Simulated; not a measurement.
# SrEuTiNbO6 (F-43m): melt, quench and glass

What does a liquid and a glass of the formula of SrEuTiNbO6 (F-43m) look like? Random packing, a short run at 3794 K, a quench and a relaxation.

All numbers below are computed with an electronic-structure code (DFT PBE, scalar-relativistic, plane waves, PAW).

1 further run of the same task is left out (set aside as unsound or not needed).

### 1 The starting structure

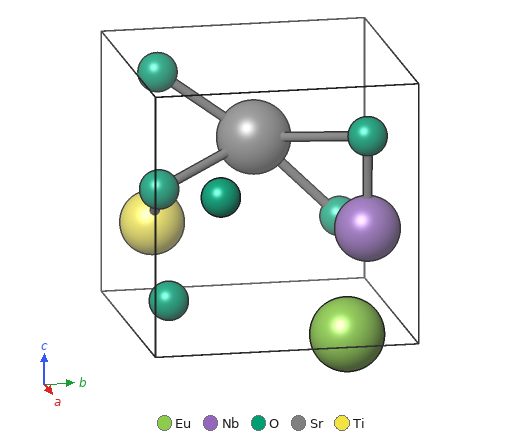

Start, viewed slightly off an axis; europium green, niobium purple, oxygen teal, strontium grey, titanium yellow. Each atom of the cell is drawn once.

Coordinates:

```
CELL_PARAMETERS angstrom
5.16581 0.00000 0.00000
0.00000 5.16581 0.00000
0.00000 0.00000 5.16581
ATOMIC_POSITIONS crystal
Eu 0.83130 0.73893 0.99176
Nb 0.44136 0.89624 0.29164
O 0.42394 0.14510 0.04767
O 0.26766 0.14041 0.43631
O 0.68755 0.28869 0.50448
O 0.47046 0.89085 0.65361
O 0.05261 0.17833 0.83080
O 0.07479 0.86522 0.24740
Sr 0.07862 0.53836 0.56922
Ti 0.98862 0.17092 0.23771
```

The host was relaxed before at PBE: a = 7.993 Å, b = 7.993 Å, c = 7.993 Å, α = 90.00°, β = 90.00°, γ = 90.00° (conventional cell), 12.764 Å³/atom.

### 2 Relaxing the overlaps of the random packing

Input file input.yaml:

```yaml
crystal:
  lattice:
    - [5.165810232, 0.0, 0.0]
    - [0.0, 5.165810232, 0.0]
    - [0.0, 0.0, 5.165810232]
  atoms:
    - { symbol: Eu, position: [0.8312969031, 0.7389254544, 0.9917616209], spin: 7.39 }
    - { symbol: Nb, position: [0.4413593961, 0.8962416989, 0.2916375286] }
    - { symbol: O, position: [0.4239400944, 0.1451016598, 0.0476714707] }
    - { symbol: O, position: [0.2676553109, 0.1404113442, 0.436307858] }
    - { symbol: O, position: [0.687549006, 0.2886859248, 0.5044847089] }
    - { symbol: O, position: [0.4704630489, 0.8908524939, 0.6536063722] }
    - { symbol: O, position: [0.0526136806, 0.1783290722, 0.8307986759] }
    - { symbol: O, position: [0.0747923525, 0.8652202808, 0.2473977953] }
    - { symbol: Sr, position: [0.0786219018, 0.5383647251, 0.5692159055] }
    - { symbol: Ti, position: [0.9886152273, 0.170915115, 0.2377106365] }
basis:
  ecutwfc: 420
kpoints:
  mp_grid: { grid: [1, 1, 1] }
hamiltonian:
  xc: pbe
scf:
  occupations: { method: gaussian, width: 0.1 }
  lower_state_search: "off"
  convergence: { dr2_threshold: 0.0001 }
output:
  forces: true
  stress: false
  eigenvalues: true
  populations: true
  hubbard: { sites: [{ species: Eu, l: f }] }
magnetization:
  spin_polarized: true
relax:
  adjacent_minimum: "off"
  f_tol: 0.3
  max_steps: 10
```

Started as:

```
> dft run input.yaml --threads 8 --pin off --max-ram 14336MiB --backend cpu --events-out ev --progress --plain --runs-dir out
```

Output:

```text
Warning: scf.convergence.dr2_threshold = 1e-4 eV is looser than this run's default, which is 1e-7 eV or tighter. The error in the forces grows as the threshold's square root, so leave the key out unless less accurate forces are enough
Warning: RAYON_NUM_THREADS=8 ignored (pool sized by the plan → 8); use --threads N
Eu: projections on atomic orbitals take those of the free atom [Kr 4d10] 4f7 5s2 5p6 5d0 6s2, of charge +0.00 (hamiltonian.pseudopotentials.projection_atoms); the dataset's partial waves leave at most 1.0e-3 of an orbital's norm unspanned inside its sphere
Engine: dft, aarch64-unknown-linux-gnu
Pseudopotentials: kind: paw
Pseudopotential: Eu, paw, valence charge 17, recommended cutoff 420 eV (normal), Eu.paw
Pseudopotential: Nb, paw, valence charge 13, recommended cutoff 420 eV (normal), Nb.paw
Pseudopotential: O, paw, valence charge 6, recommended cutoff 420 eV (normal), O.paw
Pseudopotential: Sr, paw, valence charge 10, recommended cutoff 420 eV (normal), Sr.paw
Pseudopotential: Ti, paw, valence charge 12, recommended cutoff 420 eV (normal), Ti.paw
Functional definition: PBE
  parameter kappa = 0.804
  parameter beta = 0.06672455060314922
  exchange = pbe_x(kappa = kappa, mu = beta*pi^2/3)
  correlation = pbe_c(beta = beta)
Crystal: 10 atoms, lattice volume = 137.853 Å³
Basis set: ecut = 420 eV, 2721 PW (Γ), exchange–correlation on 72×72×72 points (8 copies of the dense FFT grid, shifted against one another)
Bands: 58, of which v1, the nominal top of the filled ones, is band 44 counted from 1 (43 counted from 0)
Symmetry: 1 space group operations
Space group: P1 (ITA 1), of the structure as read, at distance tolerance 5.2e-5 Å
Magnetic group: BNS 1.1 (UNI 1), of the structure as read, at distance tolerance 5.2e-5 Å
k-points: 1
Non-local potential: Eu, projectors of the file, l = 0: 3, l = 1: 2, l = 2: 2, l = 3: 3
Non-local potential: Nb, projectors of the file, l = 0: 3, l = 1: 2, l = 2: 2, l = 3: 1
Non-local potential: O, projectors of the file, l = 0: 2, l = 1: 2, l = 2: 1
Non-local potential: Sr, projectors of the file, l = 0: 3, l = 1: 2, l = 2: 2
Non-local potential: Ti, projectors of the file, l = 0: 3, l = 1: 2, l = 2: 3, l = 3: 1
PAW form: soft (Blöchl's): semilocal exchange-correlation on the pseudo side does not see the compensation charge
PAW one-centre angular grid: Eu, 590 points (default); XC on 64 Gauss nodes
PAW one-centre angular grid: Nb, 590 points (default); XC on 64 Gauss nodes
PAW one-centre angular grid: O, 110 points (default); XC on 64 Gauss nodes
PAW one-centre angular grid: Sr, 110 points (default); XC on 64 Gauss nodes
PAW one-centre angular grid: Ti, 590 points (default); XC on 64 Gauss nodes
Initial density: superposition of atomic densities (chi_scale 0.1, normalization cell, long waves kept (reshape's long-wave potential 0.06 eV rms))
Starting moments: Σ|m| = 7.39 μB on 1 of 10 sites
Initial wavefunctions: pseudopotential atomic-orbital guess
Functional: x = pbe(κ = 0.804, μ = 0.2195149727645171), c = pbe(β = 0.06672455060314922)
SCF iter   1: F=—  HF=-22767.335252 eV  |F-HF|=—  |Δ(HF+E_count)|=         —  Δρ=1.77e-1 (↑1.52e-1 ↓1.77e-1)  dr2=1.55e2  dr2_m=1.52e1  M=6.000 μB ∫|m|=7.015 μB  β_m=1.00  ethr=3.10e-3  ⟨swp⟩=9.0  Hψ=595  notcnv=0
preconditioner: auto → Kerker (q_TF=auto, 2.532 Å⁻¹)  [metal: Δε(μ)=0.082 eV  Ē_g=10.819 eV  σ=0.100 eV  W_gap=0.44  n_scr=32 (ndim 8)  ℏωp=26.1 eV  f_vac=0.000  D(μ)=11.98/eV (n_scr^D=146)]
spin=Collinear: Kerker preconditioning applied to the charge; magnetization (m = ρ↑ − ρ↓) channel mixes plain (no charge-response kernel on spin).
SCF iter   2: F=—  HF=-22758.408803 eV  |F-HF|=—  |Δ(HF+E_count)|=    8.93e0  Δρ=9.53e-2 (↑9.53e-2 ↓6.88e-2)  dr2=2.64e1  dr2_m=3.09e0  M=7.985 μB ∫|m|=8.105 μB  β_m=1.00  ethr=3.10e-3  ⟨swp⟩=4.0  Hψ=331  notcnv=0  defer=8
[... 19 lines left out ...]
SCF iter  18: F=—  HF=-22759.369832 eV  |F-HF|=—  |Δ(HF+E_count)|=   3.07e-4  Δρ=3.53e-3 (↑3.53e-3 ↓5.81e-4)  dr2=1.90e-2  dr2_m=4.22e-3  M=7.995 μB ∫|m|=9.970 μB  β_m=0.49  ethr=3.22e-5  ⟨swp⟩=1.0  Hψ=101  notcnv=0  defer=15
SCF iter  19: F=—  HF=-22759.370145 eV  |F-HF|=—  |Δ(HF+E_count)|=   3.13e-4  Δρ=3.66e-3 (↑3.66e-3 ↓4.65e-4)  dr2=1.99e-2  dr2_m=4.56e-3  M=7.996 μB ∫|m|=9.989 μB  β_m=0.42  ethr=2.16e-5  ⟨swp⟩=1.0  Hψ=101  notcnv=0  defer=15
SCF iter  20: F=—  HF=-22759.369528 eV  |F-HF|=—  |Δ(HF+E_count)|=   6.17e-4  Δρ=2.09e-3 (↑2.09e-3 ↓4.08e-4)  dr2=6.24e-3  dr2_m=1.60e-3  M=7.994 μB ∫|m|=9.975 μB  β_m=0.40  ethr=2.16e-5  ⟨swp⟩=1.0  Hψ=101  notcnv=0  defer=15
SCF iter  21: F=—  HF=-22759.369368 eV  |F-HF|=—  |Δ(HF+E_count)|=   1.60e-4  Δρ=3.94e-4 (↑3.94e-4 ↓1.51e-4)  dr2=2.37e-4  dr2_m=6.12e-5  M=7.993 μB ∫|m|=9.955 μB  β_m=0.38  ethr=7.10e-6  ⟨swp⟩=1.0  Hψ=115  notcnv=0  defer=15
SCF iter  22: F=-22759.369354 eV  HF=-22759.369370 eV  |F-HF|=1.63e-5  |Δ(HF+E_count)|=   1.92e-6  Δρ=1.58e-4 (↑1.58e-4 ↓9.89e-5)  dr2=3.51e-5  dr2_m=1.29e-5  M=7.993 μB ∫|m|=9.955 μB  ethr=1.14e-7  ⟨swp⟩=13.5  Hψ=690  notcnv=0
SCF 1 converged in 22 iterations: F = -22759.369354 eV  dr2 = 3.51e-5
relax step   1: F+E_penalty+E_count = -22759.36935366 eV  Δ(F+E_penalty+E_count) = +0.000e0 eV  max|allowed force component| = 9.431e0 eV/Å  Δτ_max = 0.0000 Å  (22 SCF iters, accepted)
[... 20 lines left out ...]
relax step   2: F+E_penalty+E_count = -22764.71434288 eV  Δ(F+E_penalty+E_count) = -5.345e0 eV  max|allowed force component| = 5.234e0 eV/Å  Δτ_max = 0.1917 Å  (14 SCF iters, accepted)
[... 47 lines left out ...]
relax step   5: F+E_penalty+E_count = -22772.16102003 eV  Δ(F+E_penalty+E_count) = -1.237e0 eV  max|allowed force component| = 1.784e0 eV/Å  Δτ_max = 0.1920 Å  (9 SCF iters, accepted)
[... 72 lines left out ...]
relax step  10: F+E_penalty+E_count = -22776.39463832 eV  Δ(F+E_penalty+E_count) = -4.827e-1 eV  max|allowed force component| = 7.462e-1 eV/Å  Δτ_max = 0.1950 Å  (9 SCF iters, accepted)
Step failed. What follows is not a result of the run: it is the report of the last solve that finished, which converged after 9 SCF iterations.
Magnetization: 7.9986 μB (47.9993 up, 40.0007 down)
Absolute magnetization: 8.1303 μB (∫|ρ↑−ρ↓|, with the PAW one-centre terms)
Spin contamination: 0.0113 ħ² per cell (⟨S²⟩ above its minimum at these occupations)
Per-site moments (μB) at R_I (Å): [(6.49750983390351, 0.9513535502934244), (0.14317318165930137, 0.7623167914096426), (-0.004126685719502515, 0.7685175413824474), (0.02824765646147371, 0.7651302846672522), (0.023751329518399956, 0.785338686905516), (-0.010777470156459955, 0.7623167914096426), (0.032108498975119595, 0.7357678887710618), (-0.004347245066840252, 0.761700140833408), (0.011939510026815705, 0.9193207028760352), (0.2121431611553129, 0.7357678887710618)]
Free energy (F): -22776.394638 eV
Harris-Foulkes:  -22776.394643 eV  (|F-HF|=4.66e-6)
Internal energy: -22776.394295 eV  (E = F + TS)
E sigma→0 (E₀):  -22776.394467 eV
Entropy (-TS):   -0.000343 eV (-0.034 meV/atom)
Fermi energy:    12.390775 eV
--- Per-component energies (eV) ---
  E_band       = -354.314404
  E_kinetic    = 2348.626402
  E_local      = -6948.963265  (includes V_loc(G=0)·N_el)
  E_nonlocal   = 1084.677539
  E_hartree    = 2597.527560
  E_xc         = -1078.415303
  E_vxc        = -1280.677391  (∫ρ·V_xc dr)
  E_paw        = -14150.530009  (= ΣΔE_a)
  E_vpaw       = -752.979412  (= ΣTr[D̂ρ^β])
  E_aug_tail   = 0.014746  (compensation charges beyond the density's cutoff)
  E_ewald      = -6629.331965
  E_smearing   = -0.000343  (= −TS)
  E_closure    = -0.000000  (closes the sum)
  Σ components = -22776.394638   (vs F -22776.394638, Δ=0.00e0)
--- Forces (eV/Å), atoms counted from 1 ---
  atom   1  Eu    -0.45643960     0.02977898    -0.20977685
  atom   2  Nb    -0.05930041    -0.64035740    -0.21177792
  atom   3  O      0.21816568    -0.01453967     0.74613823
  atom   4  O      0.58366300     0.10085767     0.07216454
  atom   5  O      0.36634909     0.51671126     0.02938689
  atom   6  O     -0.18956640     0.26557520     0.05846671
  atom   7  O     -0.25476693     0.11878062     0.19192465
  atom   8  O     -0.08450188    -0.22180483    -0.04720908
  atom   9  Sr    -0.42875342    -0.01670131    -0.22137160
  atom  10  Ti     0.30522293    -0.13698306    -0.40812830
  max |Σ_I F_I| component: 1.32e-3 eV/Å
--- Band table (eV) ---
[... 2 lines left out ...]
End of that report.
Error: geometry relaxation did not converge after 10 steps: max|allowed force component| = 7.46e-1 eV/Å (threshold 3.0e-1). Raise `relax.max_steps` over both its present limit and 10, loosen `relax.f_tol`, or start from a geometry closer to equilibrium. Where this run's directory can be resumed (`checkpoint.write`), a resume goes on for up to `relax.max_steps` more
```

Run time: 7.8 s. Hardware: 8 threads of Arm Neoverse V2, shared host; peak memory 0.43 GiB.

The steps of the relaxation:

| step | energy from step 1 (eV/cell) | largest force component (eV/Å) |
| --- | --- | --- |
| 1 | 0.0000 | 9.4310 |
| 2 | -5.3450 | 5.2341 |
| 3 | -9.5019 | 2.9171 |
| 4 | -11.5543 | 2.0034 |
| 5 | -12.7917 | 1.7844 |
| 6 | -13.6923 | 1.3863 |
| 7 | -14.6702 | 1.2312 |
| 8 | -15.6440 | 2.4019 |
| 9 | -16.5426 | 2.0272 |
| 10 | -17.0253 | 0.7462 |

Step 1 is the start. After 10 steps the program gave up without meeting its thresholds.

The atom that moved most is Eu1, by 1.28 Å.

### 3 The hot run at 3794 K

Input file input.yaml:

```yaml
crystal:
  lattice:
    - [5.165810232, 0.0, 0.0]
    - [0.0, 5.165810232, 0.0]
    - [0.0, 0.0, 5.165810232]
  atoms:
    - { symbol: Eu, position: [0.6483937368, 0.5750582903, 1.0204401175], spin: 7.39 }
    - { symbol: Nb, position: [0.4786135938, 1.0410916697, 0.3865333627] }
    - { symbol: O, position: [0.5770372635, 0.0272187699, 0.0398462179] }
    - { symbol: O, position: [0.1903019964, 0.2548341772, 0.4159502389] }
    - { symbol: O, position: [0.71222806, 0.3246011612, 0.4161087813] }
    - { symbol: O, position: [0.5450796436, 0.7800679504, 0.6219694212] }
    - { symbol: O, position: [-0.0115075849, 0.3073620456, 0.9109163497] }
    - { symbol: O, position: [0.1432276771, 0.8117040332, 0.185669422] }
    - { symbol: Sr, position: [0.0849191086, 0.6196497464, 0.6207210207] }
    - { symbol: Ti, position: [0.94861305, 0.1114599596, 0.1924375762] }
basis:
  ecutwfc: 420
kpoints:
  mp_grid: { grid: [1, 1, 1] }
hamiltonian:
  xc: pbe
scf:
  occupations: { method: gaussian, width: 0.1 }
  lower_state_search: "off"
  convergence: { dr2_threshold: 1.0e-06 }
output:
  forces: true
  stress: true
  eigenvalues: true
  populations: true
magnetization:
  spin_polarized: true
md:
  timestep: 2.0
  n_steps: 240
  ensemble: nvt_langevin
  friction: 0.04
  temperature: 3794
  initial_velocities: maxwell_boltzmann
  seed: 387349
```

Started as:

```
> dft run input.yaml --threads 8 --pin off --max-ram 14336MiB --backend cpu --events-out ev --progress --plain --runs-dir out
```

Output (excerpt; [...] marks lines left out):

```text
Warning: md: disabling space-group detection — thermal motion breaks the input geometry's symmetry, so no spatial operation reduces the k-mesh or symmetrises the density; time reversal is kept, so that k and −k are solved as one point where they differ and the mesh holds both, and exact [...]
Warning: scf.convergence.dr2_threshold = 1e-6 eV is looser than this run's default, which is 1e-7 eV or tighter. The error in the forces grows as the threshold's square root, so leave the key out unless less accurate forces are enough
Warning: output.stress: scf.convergence.dr2_threshold = 1e-6 eV is looser than the 1e-9 eV advised for a printed stress (1e-10 eV for each atom of the cell: 10). What an SCF threshold leaves in a stress goes as its square root, and in the free energy as the threshold itself, and one [...]
Warning: RAYON_NUM_THREADS=8 ignored (pool sized by the plan → 8); use --threads N
[...]
SCF iter   1: F=—  HF=-22780.741342 eV  |F-HF|=—  |Δ(HF+E_count)|=         —  Δρ=2.43e-1 (↑2.43e-1 ↓1.68e-1)  dr2=3.15e2  dr2_m=7.07e0  M=2.161 μB ∫|m|=2.952 μB  β_m=0.30  ethr=3.10e-3  ⟨swp⟩=9.0  Hψ=587  notcnv=0
[...]
spin=Collinear: Kerker preconditioning applied to the charge; magnetization (m = ρ↑ − ρ↓) channel mixes plain (no charge-response kernel on spin).
[...]
spin-set hold released at iteration 5 (site moments contracting): the magnetisation degrees of freedom join the quasi-Newton model from the next iteration; the mixer history was flushed
[...]
md step     0: t =     0.00 fs  T =  3414.6 K  F+E_penalty+E_count = -22776.44603487 eV  E_kin = 4.413712 eV  P_inst = 22.8880 GPa  (19 SCF iters)
[...]
md step     2: t =     4.00 fs  T =  1553.9 K  F+E_penalty+E_count = -22776.15704430 eV  E_kin = 2.008551 eV  P_inst = 19.5560 GPa  (9 SCF iters)
[...]
md step     3: t =     6.00 fs  T =  2208.7 K  F+E_penalty+E_count = -22775.87458887 eV  E_kin = 2.854990 eV  P_inst = 20.1086 GPa  (9 SCF iters)
```

### 4 The output, continued: melt, thermostat set to 3794 K

Output, continued (excerpt; [...] marks lines left out):

```text
md step     4: t =     8.00 fs  T =  2337.1 K  F+E_penalty+E_count = -22775.59428080 eV  E_kin = 3.020874 eV  P_inst = 20.6709 GPa  (10 SCF iters)
[...]
md step    38: t =    76.00 fs  T =  4696.6 K  F+E_penalty+E_count = -22773.27191712 eV  E_kin = 6.070827 eV  P_inst = 27.8401 GPa  (9 SCF iters)
[...]
md step    72: t =   144.00 fs  T =  4509.0 K  F+E_penalty+E_count = -22773.10958516 eV  E_kin = 5.828348 eV  P_inst = 22.7533 GPa  (10 SCF iters)
[...]
md step   106: t =   212.00 fs  T =  3014.0 K  F+E_penalty+E_count = -22773.11225929 eV  E_kin = 3.895913 eV  P_inst = 17.3144 GPa  (12 SCF iters)
[...]
md step   140: t =   280.00 fs  T =  6305.1 K  F+E_penalty+E_count = -22773.64455904 eV  E_kin = 8.149911 eV  P_inst = 29.4893 GPa  (11 SCF iters)
md step   141: t =   282.00 fs  T =  4301.8 K  F+E_penalty+E_count = -22773.43956292 eV  E_kin = 5.560469 eV  P_inst = 27.4865 GPa  (10 SCF iters)
```

### 5 The output, continued: melt, thermostat set to 3794 K

Output, continued (excerpt; [...] marks lines left out):

```text
md step   142: t =   284.00 fs  T =  2930.1 K  F+E_penalty+E_count = -22773.18152415 eV  E_kin = 3.787401 eV  P_inst = 25.2327 GPa  (10 SCF iters)
[...]
md step   166: t =   332.00 fs  T =  4874.4 K  F+E_penalty+E_count = -22772.72184644 eV  E_kin = 6.300640 eV  P_inst = 36.6733 GPa  (11 SCF iters)
[...]
Spin contamination: 0.6760 ħ² per cell (⟨S²⟩ above its minimum at these occupations)
[...]
Free energy (F): -22774.084790 eV
[...]
E sigma→0 (E₀):  -22774.074392 eV
Entropy (-TS):   -0.020796 eV (-2.080 meV/atom)
Fermi energy:    11.675514 eV
[...]
--- Forces (eV/Å), atoms counted from 1 ---
  atom   1  Eu    -2.19189710    -1.64453415    -1.02295329
  atom   2  Nb    -1.68915713    -2.08188561    -3.19886356
  atom   3  O     -3.96045462    -0.66841768     4.47519359
  atom   4  O      3.55486785    -0.28749965     0.91893525
```

### 6 The output, continued: melt, thermostat set to 3794 K

Output, continued (excerpt; [...] marks lines left out):

```text
  atom   5  O      0.54492720     2.07101067     1.24544909
  atom   6  O     -1.40425545    -1.09306861    -2.90971939
  atom   7  O      1.19085510     1.34982392    -1.03505033
  atom   8  O      1.60704436     2.37865455    -0.27273678
  atom   9  Sr    -1.36237513     0.29252960     0.48652747
  atom  10  Ti     3.71038420    -0.31669087     1.31322240
[...]
--- Stress (GPa, compression-positive) ---
[...]
--- Löwdin populations: 10 sites ---
  site symbol       q [e]    m [muB]
     0     Eu     16.6602     6.5520
     1     Nb     11.6185    -0.2279
     2      O      6.6469    -0.0339
     3      O      6.8022    -0.0322
     4      O      6.6574    -0.0447
     5      O      6.5853    -0.0154
     6      O      6.6490    -0.0029
     7      O      6.7130    -0.0205
     8     Sr      8.2130    -0.0209
     9     Ti     10.8844    -0.1081
  spilling = 0.006480 (of n_electrons = 88.000000)
```

Wall time 2.6 min (8 threads of Arm Neoverse V2, shared host); peak memory 0.45 GiB.

### 7 Frames and traces

The trajectory, every 18 steps (energies from step 0); msd is the mean square displacement from the start, the centre of mass held:

| time (fs) | T (K) | potential energy change (meV/atom) | pressure (GPa) | msd O (Å²) | msd Sr (Å²) | msd Nb (Å²) | msd Ti (Å²) |
| --- | --- | --- | --- | --- | --- | --- | --- |
| 0.0 | 3415 | 0.0 | 22.9 | 0.000 | 0.000 | 0.000 | 0.000 |
| 36.0 | 2669 | 349.7 | 35.8 | 0.158 | 0.083 | 0.078 | 0.045 |
| 72.0 | 5076 | 282.1 | 26.3 | 0.228 | 0.295 | 0.029 | 0.043 |
| 108.0 | 3322 | 526.1 | 32.0 | 0.728 | 0.309 | 0.161 | 0.029 |
| 144.0 | 4509 | 333.6 | 22.8 | 1.186 | 0.119 | 0.279 | 0.279 |
| 180.0 | 3806 | 458.5 | 27.3 | 1.271 | 0.129 | 0.324 | 0.099 |
| 216.0 | 2474 | 382.6 | 18.8 | 1.137 | 0.312 | 0.440 | 0.096 |
| 252.0 | 4654 | 388.2 | 26.8 | 1.671 | 0.474 | 0.442 | 0.045 |
| 288.0 | 3149 | 335.6 | 21.2 | 1.665 | 0.485 | 0.528 | 0.304 |
| 324.0 | 4084 | 276.6 | 38.0 | 1.480 | 0.594 | 0.409 | 0.194 |
| 360.0 | 5596 | 350.9 | 33.5 | 1.129 | 0.589 | 0.387 | 0.074 |
| 396.0 | 4178 | 187.2 | 24.8 | 1.076 | 0.406 | 0.587 | 0.151 |
| 432.0 | 3398 | 154.0 | 24.0 | 1.358 | 0.608 | 0.540 | 0.217 |
| 468.0 | 2249 | 189.0 | 16.2 | 1.252 | 0.585 | 0.664 | 0.404 |
| 480.0 | 2945 | 236.1 | 21.9 | 1.274 | 0.607 | 0.661 | 0.601 |

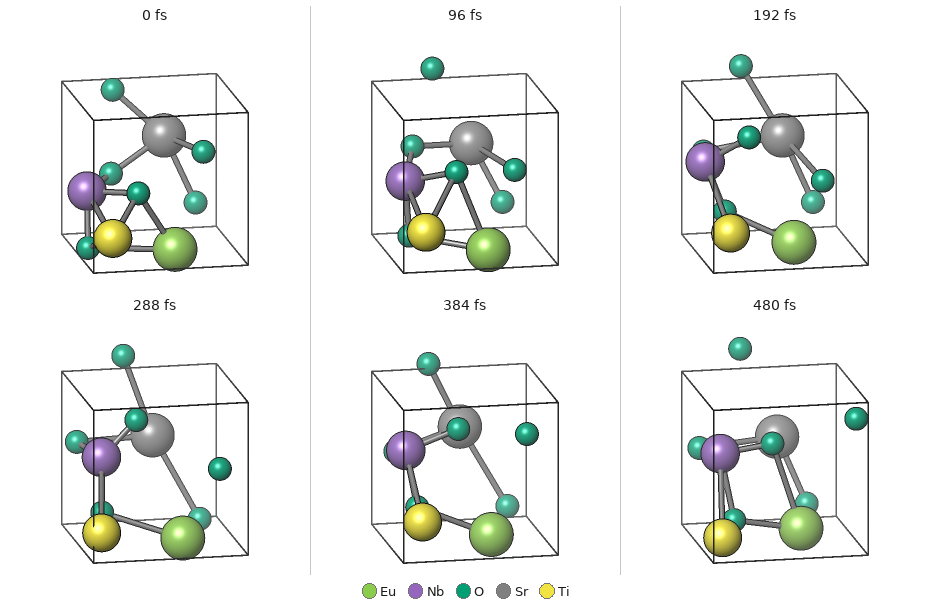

Six frames of the run, seen slightly off an axis. Each atom of the cell is drawn once. Atoms are followed across the cell's faces. Sticks are the contacts of the first frame, kept unless stretched by 40 %.

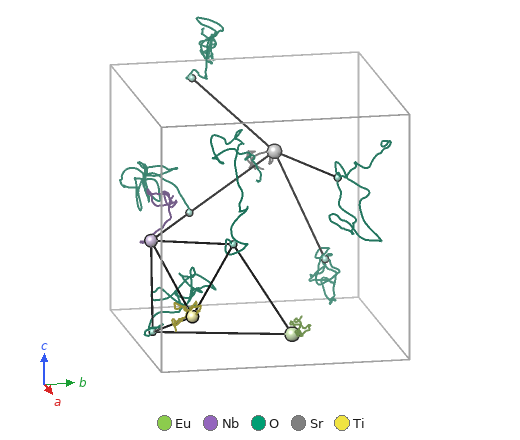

The track of every atom over the whole run, drawn from its starting place (pale balls).

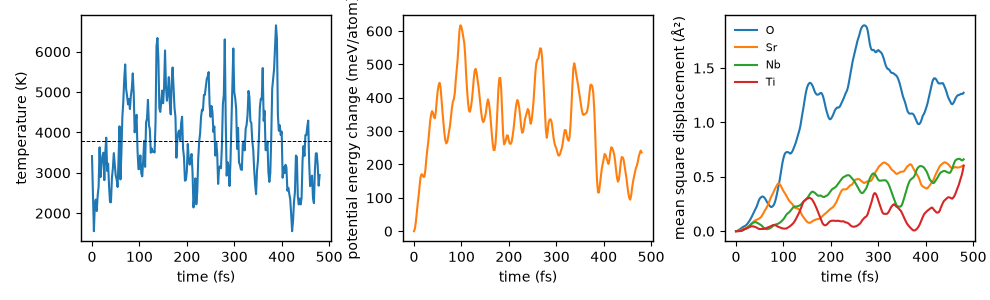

Time series of the run, each on its own scale. The dashed line is the set temperature.

(Part 1 of 4 ends here.)
